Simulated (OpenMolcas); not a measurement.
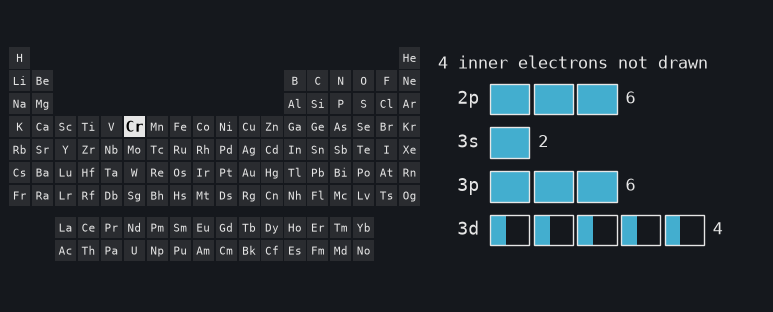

Left, the place of chromium in the periodic table; right, the outer shells of the leading configuration of the lowest level: a box for each of the 2l + 1 orbitals, shaded by the share of the shell that is filled, with the electron count at the right.

# Cr²⁺: multiconfigurational calculation (part 1 of 2)

- system: Cr²⁺, among 5 point charges of −2.5 e at 1.85 Å, trigonal bipyramid (D3h), axial distortion 0.91, whose field is part of the energies.
- method: state-averaged CASSCF, active space 4 electrons in the shell 3d, basis ANO-RCC-VDZP, DKH2 scalar Hamiltonian, spin-orbit coupling by RASSI with atomic mean-field integrals (OpenMolcas)

## Summary

```
                                 quantity                                                                 value
                                  outcome                                                             converged
      energy of the lowest spin-free term                                                   −1056.40489 hartree
    energy of the lowest spin-orbit level                                                   −1056.40495 hartree
largest spread among components of a term                                                              0.0 cm⁻¹
                                 hardware  1 thread of Arm Neoverse V1, 24 GiB of memory available, shared host
                                wall time                                                                  26 s
```

## Remarks

Without dynamic correlation the splittings between terms come out too large, often by 20 to 50 %. Caveats: point charges lack covalency, field too small at true ligand charges; small active space favours high spin, ground spin may be wrong.

## The input
```
&GATEWAY
Coord
1

Cr 0.0 0.0 0.0
Basis=ANO-RCC-VDZP
Group=NoSym
NoMove
AngMom=0.0 0.0 0.0
AMFI
XField
5 Angstrom 0
1.850000 0.000000 0.000000 -2.500000
-0.925000 1.602147 0.000000 -2.500000
-0.925000 -1.602147 0.000000 -2.500000
0.000000 0.000000 1.683500 -2.500000
0.000000 0.000000 -1.683500 -2.500000
&SEWARD
&RASSCF
FileOrb=start.orb
Symmetry=1
Spin=5
nActEl=4 0 0
Inactive=9
Ras2=5
CIRoot=5 5 1
SDav=5
CIMx=300
Iter=120 100
PrWF=0.3
OrbListing=Nothing
MaxOrb=0
SupSym
1
10 10 11 12 13 14 23 24 25 26 27
>>> COPY $Project.JobIph JOB001
&RASSCF
FileOrb=start.orb
Symmetry=1
Spin=3
nActEl=4 0 0
Inactive=9
Ras2=5
CIRoot=45 45 1
SDav=45
CIMx=300
Iter=120 100
PrWF=0.3
OrbListing=Nothing
MaxOrb=0
SupSym
1
10 10 11 12 13 14 23 24 25 26 27
>>> COPY $Project.JobIph JOB002
&RASSCF
FileOrb=start.orb
Symmetry=1
Spin=1
nActEl=4 0 0
Inactive=9
Ras2=5
CIRoot=50 50 1
SDav=50
CIMx=300
Iter=120 100
PrWF=0.3
OrbListing=Nothing
MaxOrb=0
SupSym
1
10 10 11 12 13 14 23 24 25 26 27
>>> COPY $Project.JobIph JOB003
&RASSI
NrOfJobIphs=3 5 45 50
1 2 3 4 5
1 2 3 4 5 6 7 8 9 10 11 12 13 14 15 16 17 18 19 20 21 22 23 24 25 26 27
28 29 30 31 32 33 34 35 36 37 38 39 40 41 42 43 44 45
1 2 3 4 5 6 7 8 9 10 11 12 13 14 15 16 17 18 19 20 21 22 23 24 25 26 27
28 29 30 31 32 33 34 35 36 37 38 39 40 41 42 43 44 45 46 47 48 49 50
IphNames
JOB001
JOB002
JOB003
EJob
SpinOrbit
DIPRint=1.0
SOCoupling=1000.0
Subsets=2
Property=9
'ANGMOM' 1 'ANGMOM' 2 'ANGMOM' 3 'MLTPL  1' 1 'MLTPL  1' 2 'MLTPL  1' 3
'AMFI' 1 'AMFI' 2 'AMFI' 3
SOProperty=3
'ANGMOM' 1 'ANGMOM' 2 'ANGMOM' 3
```

The file start.orb holds starting orbitals from an earlier step. A driver script formed the levels outside the program, from RASSI's spin-orbit matrix and the active-space energies, averaged over the components of each term or state.

Launched with:
```bash
OMP_NUM_THREADS=1 MOLCAS_MEM=1689 MOLCAS_PROJECT=a pymolcas a.inp > a.log  # once for each step of the input, in one work folder
```

## Output (extracts)
```
--- SEWARD ---
Basis set label: CR.ANO-RCC...5S4P2D1F.

      Electronic valence basis set:
      ------------------
      Associated Effective Charge  24.000000 au
      Associated Actual Charge     24.000000 au
      Nuclear Model: Point charge

      Shell  nPrim  nBasis  Cartesian Spherical Contaminant
         s      21       5        X
         p      15       4        X
         d      10       2                 X
         f       6       1                 X
                  Relativistic Douglas-Kroll-Hess integrals:
                    - DKH order of Hamiltonian: 2
                    - DKH order of Properties : 0
                  Atomic mean-field integrals
--- RASSCF ---
Wave function specifications:
      -----------------------------

      Number of closed shell electrons          18
      Number of electrons in active shells       4
      Max number of holes in RAS1 space          0
      Max nr of electrons in RAS3 space          0
      Number of inactive orbitals                9
      Number of active orbitals                  5
      Number of secondary orbitals              20
      Spin quantum number                      2.0
      State symmetry                             1
Orbital specifications:
      -----------------------

      Symmetry species                           1
                                                 a
      Frozen orbitals                            0
      Inactive orbitals                          9
      Active orbitals                            5
      RAS1 orbitals                              0
      RAS2 orbitals                              5
      RAS3 orbitals                              0
      Secondary orbitals                        20
      Deleted orbitals                           0
      Number of basis functions                 34
      Number of CSFs                             5
      Number of root(s) required                 5
      Iter CI   SX   CI       RASSCF       Energy    max ROT     max BLB   max BLB  Level Ln srch  Step   QN
          iter iter root      energy       change     param      element    value   shift minimum  type update
 Nr of preliminary CI iterations:   1
      Total energies have been shifted. Add                -1000.00 au
        1   1    7    0   -56.27695157    0.00E+00  -1.91E-01*   9  22 1 -2.07E-01*  0.00   0.00    SX    NO
        2   1    7    0   -56.31482499   -3.79E-02*  1.01E-01*   8  21 1  1.63E-01*  0.00   0.00    SX    NO
        3   1    7    0   -56.32015837   -5.33E-03*  7.63E-02    9  22 1 -1.29E-01*  0.00   0.00    SX    NO
        4   1    7    0   -56.32673185   -6.57E-03* -6.51E-02    8  21 1  1.08E-01*  0.00   0.00    SX    NO
        5   1    7    0   -56.32890653   -2.17E-03*  2.71E-02    9  22 1 -9.15E-02*  0.00   0.53    LS   YES
        6   1    6    0   -56.33772736   -8.82E-03*  4.51E-03    9  22 1 -8.05E-03*  0.00   1.13    QN   YES
        7   1    5    0   -56.33785753   -1.30E-04*  8.81E-05    8  21 1  8.53E-04*  0.00   0.97    QN   YES
        8   1    4    0   -56.33785792   -3.90E-07* -2.45E-05    6  16 1  1.02E-04*  0.00   1.11    QN   YES
        9   1    3    0   -56.33785792   -8.70E-09  -4.52E-06   13  26 1  3.83E-06   0.00   1.06    QN   YES
      Convergence after  9 iterations
       10   1    3    0   -56.33785792   -5.84E-11  -4.52E-06    9  22 1 -5.15E-07   0.00   1.06    QN   YES
      Natural orbitals and occupation numbers for root  1
      sym 1:   1.000000   1.000000   0.000000   1.000000   1.000000
      Natural orbitals and occupation numbers for root  2
      sym 1:   1.000000   1.000000   1.000000   0.000000   1.000000
      Natural orbitals and occupation numbers for root  3
      sym 1:   1.000000  -0.000000   1.000000   1.000000   1.000000
::    RASSCF root number  1 Total energy:  -1056.40488889
::    RASSCF root number  2 Total energy:  -1056.32750855
::    RASSCF root number  3 Total energy:  -1056.32750855
::    RASSCF root number  4 Total energy:  -1056.31469182
::    RASSCF root number  5 Total energy:  -1056.31469182
--- RASSCF ---
Wave function specifications:
      -----------------------------

      Number of closed shell electrons          18
      Number of electrons in active shells       4
      Max number of holes in RAS1 space          0
      Max nr of electrons in RAS3 space          0
      Number of inactive orbitals                9
      Number of active orbitals                  5
      Number of secondary orbitals              20
      Spin quantum number                      1.0
      State symmetry                             1
Orbital specifications:
      -----------------------

      Symmetry species                           1
                                                 a
      Frozen orbitals                            0
      Inactive orbitals                          9
      Active orbitals                            5
      RAS1 orbitals                              0
      RAS2 orbitals                              5
      RAS3 orbitals                              0
      Secondary orbitals                        20
      Deleted orbitals                           0
      Number of basis functions                 34
      Number of CSFs                            45
      Number of root(s) required                45
      Iter CI   SX   CI       RASSCF       Energy    max ROT     max BLB   max BLB  Level Ln srch  Step   QN
          iter iter root      energy       change     param      element    value   shift minimum  type update
 Nr of preliminary CI iterations:   1
      Total energies have been shifted. Add                -1000.00 au
        1   1    4    0   -56.20539714    0.00E+00   2.26E-02   10  23 1 -1.75E-02*  0.00   0.00    SX    NO
        2   1    7    0   -56.20616539   -7.68E-04* -1.42E-02    8  20 1 -2.75E-02*  0.00   0.00    SX    NO
        3   1    7    0   -56.20630743   -1.42E-04* -1.37E-02    9  22 1  2.03E-02*  0.00   0.00    SX    NO
        4   1    7    0   -56.20639183   -8.44E-05*  1.21E-02    9  22 1 -1.89E-02*  0.00   0.00    SX    NO
        5   1    7    0   -56.20647062   -7.88E-05* -5.56E-03    9  22 1  1.68E-02*  0.00   0.53    LS   YES
        6   1    5    0   -56.20676688   -2.96E-04*  1.36E-04    9  22 1  4.11E-04*  0.00   1.02    QN   YES
        7   1    4    0   -56.20676705   -1.70E-07*  2.05E-06    6  15 1  4.95E-06   0.00   1.01    QN   YES
        8   1    3    0   -56.20676705   -4.62E-11  -2.85E-07    6  16 1 -1.28E-06   0.00   1.17    QN   YES
      Convergence after  8 iterations
        9   1    3    0   -56.20676705   -1.82E-12  -2.85E-07    7  21 1 -8.31E-08   0.00   1.17    QN   YES
      Natural orbitals and occupation numbers for root  1
      sym 1:   0.993329   0.013341   1.000000   0.993329   1.000000
      Natural orbitals and occupation numbers for root  2
      sym 1:   0.993329   0.013341   1.000000   0.993329   1.000000
      Natural orbitals and occupation numbers for root  3
      sym 1:   1.206712   0.007630   0.789473   0.789473   1.206712
::    RASSCF root number  1 Total energy:  -1056.31345698
::    RASSCF root number  2 Total energy:  -1056.31345698
::    RASSCF root number  3 Total energy:  -1056.31265076
::    RASSCF root number  4 Total energy:  -1056.31265076
::    RASSCF root number  5 Total energy:  -1056.29991813
::    RASSCF root number  6 Total energy:  -1056.29978806
::    RASSCF root number  7 Total energy:  -1056.29978806
::    RASSCF root number  8 Total energy:  -1056.29612674
::    RASSCF root number  9 Total energy:  -1056.29612674
::    RASSCF root number 10 Total energy:  -1056.28946044
::    RASSCF root number 11 Total energy:  -1056.26693860
::    RASSCF root number 12 Total energy:  -1056.26673304
::    RASSCF root number 13 Total energy:  -1056.26673304
::    RASSCF root number 14 Total energy:  -1056.25179970
::    RASSCF root number 15 Total energy:  -1056.25179970
::    RASSCF root number 16 Total energy:  -1056.24246315
::    RASSCF root number 17 Total energy:  -1056.24246315
::    RASSCF root number 18 Total energy:  -1056.23485939
::    RASSCF root number 19 Total energy:  -1056.23485939
::    RASSCF root number 20 Total energy:  -1056.23426280
::    RASSCF root number 21 Total energy:  -1056.23426280
::    RASSCF root number 22 Total energy:  -1056.21851653
::    RASSCF root number 23 Total energy:  -1056.21851653
::    RASSCF root number 24 Total energy:  -1056.21530923
::    RASSCF root number 25 Total energy:  -1056.21530923
::    RASSCF root number 26 Total energy:  -1056.21338444
::    RASSCF root number 27 Total energy:  -1056.21338444
::    RASSCF root number 28 Total energy:  -1056.20146942
::    RASSCF root number 29 Total energy:  -1056.20146942
::    RASSCF root number 30 Total energy:  -1056.19138048
--- RASSCF ---
Wave function specifications:
      -----------------------------

      Number of closed shell electrons          18
      Number of electrons in active shells       4
      Max number of holes in RAS1 space          0
      Max nr of electrons in RAS3 space          0
      Number of inactive orbitals                9
      Number of active orbitals                  5
      Number of secondary orbitals              20
      Spin quantum number                      0.0
      State symmetry                             1
Orbital specifications:
      -----------------------

      Symmetry species                           1
                                                 a
      Frozen orbitals                            0
      Inactive orbitals                          9
      Active orbitals                            5
      RAS1 orbitals                              0
      RAS2 orbitals                              5
      RAS3 orbitals                              0
      Secondary orbitals                        20
      Deleted orbitals                           0
      Number of basis functions                 34
      Number of CSFs                            50
      Number of root(s) required                50
      Iter CI   SX   CI       RASSCF       Energy    max ROT     max BLB   max BLB  Level Ln srch  Step   QN
          iter iter root      energy       change     param      element    value   shift minimum  type update
 Nr of preliminary CI iterations:   1
      Total energies have been shifted. Add                -1000.00 au
        1   1    4    0   -56.14189581    0.00E+00   8.48E-03   11  25 1 -7.43E-03*  0.00   0.00    SX    NO
        2   1    6    0   -56.14207900   -1.83E-04* -5.34E-03    8  20 1 -1.34E-02*  0.00   0.00    SX    NO
        3   1    6    0   -56.14210936   -3.04E-05*  5.19E-03    9  22 1  1.01E-02*  0.00   0.00    SX    NO
        4   1    6    0   -56.14212899   -1.96E-05*  4.64E-03    9  22 1 -9.51E-03*  0.00   0.00    SX    NO
        5   1    6    0   -56.14214646   -1.75E-05*  2.18E-03    9  22 1  8.57E-03*  0.00   0.52    LS   YES
        6   1    5    0   -56.14222475   -7.83E-05*  3.08E-05    9  22 1  9.24E-05   0.00   1.01    QN   YES
        7   1    3    0   -56.14222476   -1.28E-08* -1.13E-06    6  16 1 -5.61E-06   0.00   1.01    QN   YES
        8   1    3    0   -56.14222476   -3.07E-11  -2.07E-07    6  16 1 -1.13E-06   0.00   1.18    QN   YES
      Convergence after  8 iterations
        9   1    3    0   -56.14222476   -1.36E-12  -2.07E-07    6  16 1  1.20E-08   0.00   1.18    QN   YES
      Natural orbitals and occupation numbers for root  1
      sym 1:   1.000000   0.000000   1.000000   1.000000   1.000000
      Natural orbitals and occupation numbers for root  2
      sym 1:   1.000000   0.000000   1.000000   1.000000   1.000000
      Natural orbitals and occupation numbers for root  3
      sym 1:   1.191397   0.014768   0.801219   1.191397   0.801219
::    RASSCF root number  1 Total energy:  -1056.28066298
::    RASSCF root number  2 Total energy:  -1056.28066298
::    RASSCF root number  3 Total energy:  -1056.26825154
::    RASSCF root number  4 Total energy:  -1056.26158598
::    RASSCF root number  5 Total energy:  -1056.26158598
::    RASSCF root number  6 Total energy:  -1056.26098276
::    RASSCF root number  7 Total energy:  -1056.26098276
::    RASSCF root number  8 Total energy:  -1056.25323067
::    RASSCF root number  9 Total energy:  -1056.25323067
::    RASSCF root number 10 Total energy:  -1056.24656679
::    RASSCF root number 11 Total energy:  -1056.23939645
::    RASSCF root number 12 Total energy:  -1056.23939645
::    RASSCF root number 13 Total energy:  -1056.23531602
::    RASSCF root number 14 Total energy:  -1056.23531602
::    RASSCF root number 15 Total energy:  -1056.21244404
::    RASSCF root number 16 Total energy:  -1056.21244404
::    RASSCF root number 17 Total energy:  -1056.19934022
::    RASSCF root number 18 Total energy:  -1056.19934022
::    RASSCF root number 19 Total energy:  -1056.18688847
::    RASSCF root number 20 Total energy:  -1056.18688847
::    RASSCF root number 21 Total energy:  -1056.18424704
::    RASSCF root number 22 Total energy:  -1056.18424704
::    RASSCF root number 23 Total energy:  -1056.17983396
::    RASSCF root number 24 Total energy:  -1056.17983396
::    RASSCF root number 25 Total energy:  -1056.17694834
::    RASSCF root number 26 Total energy:  -1056.15532340
::    RASSCF root number 27 Total energy:  -1056.15532340
::    RASSCF root number 28 Total energy:  -1056.14172293
::    RASSCF root number 29 Total energy:  -1056.13516585
::    RASSCF root number 30 Total energy:  -1056.13516585
```

(Continued in part 2.)
